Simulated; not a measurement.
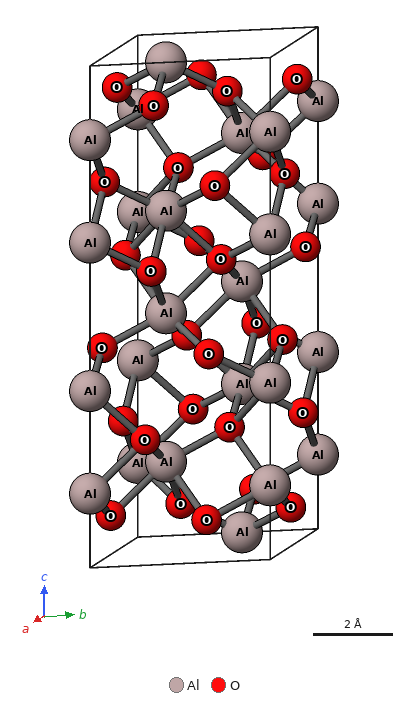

Fig. 1: The input geometry (ball-and-stick view of the cell 3 times as large as that of the calculation, set on its symmetry axes, seen slightly off an axis). Near neighbours in the crystal (not all of them lie inside the picture): Al has 6 O at 1.85 to 1.97 Å; O has 4 Al at 1.85 to 1.97 Å.

Single-point calculation of Al₂O₃

Al₂O₃ (R-3c, 10 atoms in the cell), computed with DFT PBE, scalar-relativistic, plane waves, PAW; levels and slopes on a dense k mesh at the converged density, no spin polarisation.

The structure derives from an entry of the Crystallography Open Database.

### Input
```yaml
crystal:
  lattice:
    - [2.38025, 1.37423798, 4.33186667]
    - [-2.38025, 1.37423798, 4.33186667]
    - [0.0, -2.74847596, 4.33186667]
  atoms:
    - { symbol: Al, position: [0.35216, 0.35216, 0.35216] }
    - { symbol: Al, position: [0.14784, 0.14784, 0.14784] }
    - { symbol: Al, position: [0.64784, 0.64784, 0.64784] }
    - { symbol: Al, position: [0.85216, 0.85216, 0.85216] }
    - { symbol: O, position: [0.55668, 0.94332, 0.25] }
    - { symbol: O, position: [0.25, 0.55668, 0.94332] }
    - { symbol: O, position: [0.94332, 0.25, 0.55668] }
    - { symbol: O, position: [0.44332, 0.05668, 0.75] }
    - { symbol: O, position: [0.75, 0.44332, 0.05668] }
    - { symbol: O, position: [0.05668, 0.75, 0.44332] }
basis:
  ecutwfc: 420
kpoints:
  mp_grid: { grid: [12, 12, 12] }
hamiltonian:
  xc: pbe
  pseudopotentials: { kind: paw }
scf:
  occupations: { method: gaussian, width: 0.05 }
output:
  forces: true
  eigenvalues: true
  eigenstates:
    nscf_kmesh: { grid: [18, 18, 18] }
    top_band: c6
    de_dk: true
    localisation: true
  stress: true
checkpoint:
  write: ck
  compress: false
  write_wavefunctions: false
  write_every: 100000
```

Run on 4 threads of Arm Neoverse N1, 98 GiB of memory available, shared host.

Launched with:
```bash
dft run input.yaml --threads 4 --pin off --max-ram 9216MiB --backend cpu --events-out ev --progress --plain --runs-dir out
```

### The program's output
```
Engine: dft, aarch64-unknown-linux-gnu
Pseudopotentials: kind: paw
Pseudopotential: Al, paw, valence charge 3, recommended cutoff 420 eV (normal), Al.paw
Pseudopotential: O, paw, valence charge 6, recommended cutoff 420 eV (normal), O.paw
Functional definition: PBE
  parameter kappa = 0.804
  parameter beta = 0.06672455060314922
  exchange = pbe_x(kappa = kappa, mu = beta*pi^2/3)
  correlation = pbe_c(beta = beta)
Crystal: 10 atoms, lattice volume = 85.018 Å³
Basis set: ecut = 420 eV, 1653 PW (Γ), exchange–correlation on 72×72×72 points (8 copies of the dense FFT grid, shifted against one another)
Bands: 34, of which v1, the nominal top of the filled ones, is band 24 counted from 1 (23 counted from 0)
Symmetry: 12 space group operations
Space group: R-3c (ITA 167), of the structure as read, at distance tolerance 4.4e-5 Å
k-points: 189 of 1728
Non-local potential: Al, projectors of the file, l = 0: 2, l = 1: 2, l = 2: 1
Non-local potential: O, projectors of the file, l = 0: 2, l = 1: 2, l = 2: 1
PAW form: soft (Blöchl's): semilocal exchange-correlation on the pseudo side does not see the compensation charge
PAW one-centre angular grid: Al, 110 points (default); XC on 64 Gauss nodes
PAW one-centre angular grid: O, 110 points (default); XC on 64 Gauss nodes
Initial density: superposition of atomic densities (neutral atoms: chi_scale 0, normalization atom), corrected by the library's trained network
Initial wavefunctions: pseudopotential atomic-orbital guess
Functional: x = pbe(κ = 0.804, μ = 0.2195149727645171), c = pbe(β = 0.06672455060314922)
SCF iter   1: F=—  HF=-5569.548932 eV  |F-HF|=—  |Δ(HF+E_count)|=         —  Δρ=1.70e-3  dr2=1.19e-3  ethr=1.77e-3  ⟨swp⟩=7.6  Hψ=34438  notcnv=0  defer=104
preconditioner: auto → Resta (q_TF=auto, 2.480 Å⁻¹)  ε∞=3.5  [insulator: Δε(μ)=6.209 eV  Ē_g=17.588 eV  σ=0.050 eV  W_gap=1.00  n_scr=20 (ndim 8)  ℏωp=27.9 eV  f_vac=0.000  D(μ)=0.00/eV (n_scr^D=0)  ε∞_Penn≈3.5]
SCF iter   2: F=—  HF=-5569.550145 eV  |F-HF|=—  |Δ(HF+E_count)|=   1.21e-3  Δρ=8.72e-4  dr2=2.50e-4  ethr=2.49e-6  ⟨swp⟩=2.0  Hψ=12457  notcnv=0  defer=346
SCF iter   3: F=—  HF=-5569.550735 eV  |F-HF|=—  |Δ(HF+E_count)|=   5.90e-4  Δρ=2.69e-4  dr2=3.25e-5  ethr=5.21e-7  ⟨swp⟩=2.1  Hψ=9133  notcnv=0  defer=346
SCF iter   4: F=—  HF=-5569.550822 eV  |F-HF|=—  |Δ(HF+E_count)|=   8.66e-5  Δρ=4.90e-5  dr2=1.05e-6  ethr=6.78e-8  ⟨swp⟩=2.0  Hψ=9318  notcnv=0  defer=346
SCF iter   5: F=—  HF=-5569.550824 eV  |F-HF|=—  |Δ(HF+E_count)|=   1.94e-6  Δρ=8.36e-6  dr2=2.49e-8  ethr=2.19e-9  ⟨swp⟩=2.0  Hψ=10046  notcnv=0  defer=346
SCF iter   6: F=—  HF=-5569.550824 eV  |F-HF|=—  |Δ(HF+E_count)|=   4.13e-9  Δρ=2.32e-6  dr2=2.55e-9  ethr=5.18e-11  ⟨swp⟩=2.5  Hψ=10139  notcnv=0  defer=346
SCF iter   7: F=—  HF=-5569.550824 eV  |F-HF|=—  |Δ(HF+E_count)|=   1.54e-9  Δρ=3.11e-7  dr2=4.88e-11  ethr=5.31e-12  ⟨swp⟩=3.0  Hψ=11213  notcnv=0  defer=346
SCF iter   8: F=-5569.550824 eV  HF=-5569.550824 eV  |F-HF|=0.00e0  |Δ(HF+E_count)|=  2.82e-11  Δρ=2.62e-8  dr2=3.93e-13  ethr=1.00e-12  ⟨swp⟩=11.3  Hψ=33093  notcnv=0
SCF 1 converged in 8 iterations: F = -5569.550824 eV  dr2 = 3.93e-13
  greatest PAW one-centre occupation: 0.859 electrons in one spin orbital (limit 2), on the O atom at site 9 (counted from 0), in its partial waves of l = 0
```

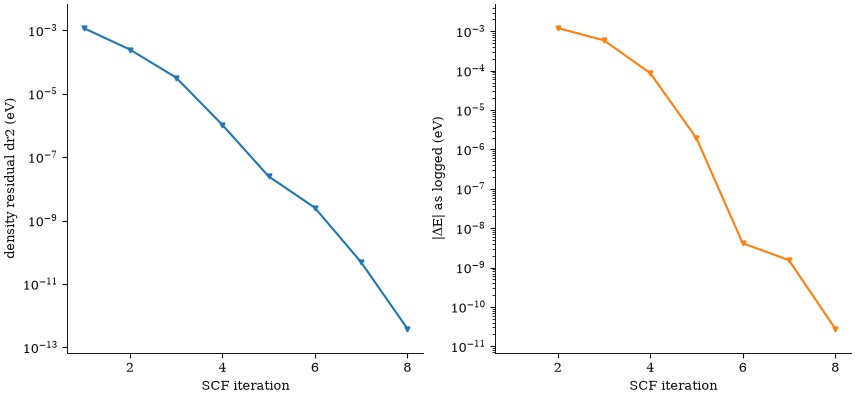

Fig. 2: Convergence of the self-consistent field: density residual dr2 and size of the energy change against the SCF iteration. The residual falls at every step.

```
NSCF: frozen V_eff on 580 k-points
SCF converged after 8 iterations
Free energy (F): -5569.550824 eV
Harris-Foulkes:  -5569.550824 eV  (|F-HF|=0.00e0)
Internal energy: -5569.550824 eV  (E = F + TS)
E sigma→0 (E₀):  -5569.550824 eV
Fermi energy:    10.859348 eV
--- Per-component energies (eV) ---
  E_band       = 66.966031
  E_kinetic    = 1184.757833
  E_local      = -1979.097271  (includes V_loc(G=0)·N_el)
  E_nonlocal   = 324.567310
  E_hartree    = 734.069329
  E_xc         = -613.961432
  E_vxc        = -697.574203  (∫ρ·V_xc dr)
  E_paw        = -2822.171200  (= ΣΔE_a)
  E_vpaw       = -233.841462  (= ΣTr[D̂ρ^β])
  E_aug_tail   = 0.015174  (compensation charges beyond the density's cutoff)
  E_ewald      = -2397.730567
  E_smearing   = -0.000000  (= −TS)
  E_closure    = 0.000000  (closes the sum)
  Σ components = -5569.550824   (vs F -5569.550824, Δ=0.00e0)
--- Forces (eV/Å), atoms counted from 1 ---
  atom   1  Al    -0.00000000     0.00000000    -0.02899491
  atom   2  Al    -0.00000000    -0.00000000     0.02899491
  atom   3  Al     0.00000000    -0.00000000     0.02899491
  atom   4  Al     0.00000000     0.00000000    -0.02899491
  atom   5  O     -0.02510096    -0.00000000    -0.00000000
  atom   6  O      0.01255048    -0.02173807     0.00000000
  atom   7  O      0.01255048     0.02173807    -0.00000000
  atom   8  O      0.02510096    -0.00000000     0.00000000
  atom   9  O     -0.01255048     0.02173807    -0.00000000
  atom  10  O     -0.01255048    -0.02173807     0.00000000
  max |Σ_I F_I| component: 3.47e-18 eV/Å
--- Stress (GPa, compression-positive) ---
        7.537665       0.000000       0.000000
        0.000000       7.537665      -0.000000
        0.000000      -0.000000       6.951556
  P = ⅓ Tr σ = 7.3423 GPa (73.423 kbar)
--- Band table (eV; the first three rows and the last of 189) ---
  k-point 0: bands = ["-11.4716", "-9.1461", "-8.8696", "-8.8696", "-8.5603", "-8.5603", "0.8525", "1.8529", "2.2121", "2.2121", "3.3378", "3.4265", "3.4265", "4.4322", "4.7927", "6.3208", "6.3208", "6.4517", "6.4517", "7.2533", "7.2533", "7.7066", "7.7066", "7.7509", "13.9678", "16.9105", "18.5126", "19.2898", "19.2898", "19.4641", "20.1390", "20.1390", "20.1849", "21.3056"]
  k-point 1: bands = ["-11.4354", "-9.1543", "-8.9011", "-8.8781", "-8.5783", "-8.5616", "0.8939", "1.7218", "2.1634", "2.4433", "3.0255", "3.3808", "3.8167", "4.5977", "4.8799", "6.1424", "6.3201", "6.4082", "6.5171", "7.1856", "7.1908", "7.5871", "7.7012", "7.7367", "14.1401", "17.0468", "18.3434", "19.2127", "19.3211", "19.4282", "19.8980", "20.2276", "20.5188", "21.1167"]
  k-point 2: bands = ["-11.3284", "-9.2180", "-8.9531", "-8.8981", "-8.6275", "-8.5696", "1.0050", "1.6044", "2.0305", "2.7795", "2.8323", "3.3687", "4.3085", "4.9794", "5.0719", "5.8400", "6.2069", "6.3545", "6.5217", "6.8788", "7.0658", "7.4032", "7.6666", "7.7001", "14.5977", "17.4177", "18.0775", "18.9780", "19.0082", "19.2569", "20.2928", "20.3763", "20.6643", "20.7193"]
  k-point 188: bands = ["-10.4766", "-10.4766", "-8.7342", "-8.7342", "-8.7342", "-8.7342", "2.1618", "2.1618", "3.3105", "3.3105", "3.3105", "3.3105", "3.6781", "3.6781", "5.4916", "5.4916", "5.7501", "5.7501", "5.7501", "5.7501", "7.3683", "7.3683", "7.3683", "7.3683", "16.4293", "16.4293", "18.8590", "18.8590", "20.2437", "20.2437", "20.4768", "20.4768", "20.4768", "20.4768"]
--- Fermi surface from the table of eigenstates not read: on its mesh, or on one of the eight of every second point, the electrons fill whole bands (an insulator's do; a metal wants a denser output.eigenstates.nscf_kmesh) ---
```

### Key numbers

- outcome: converged
- space group (tolerance 0.01 Å): R-3c (167)
- electrons treated: 48
- free energy: −5569.5508 eV
- Fermi energy: 10.859 eV
- gap on the k-point mesh: 6.22 eV
- pressure: 7.34 GPa
- largest force (length of the vector): 0.029 eV/Å
- wall time: 55 s (CPU time 3.6 min)
- peak memory: 0.9 GiB

### Notes

The cell is under a pressure of 7.3 GPa at this level, so it is not at its equilibrium volume.
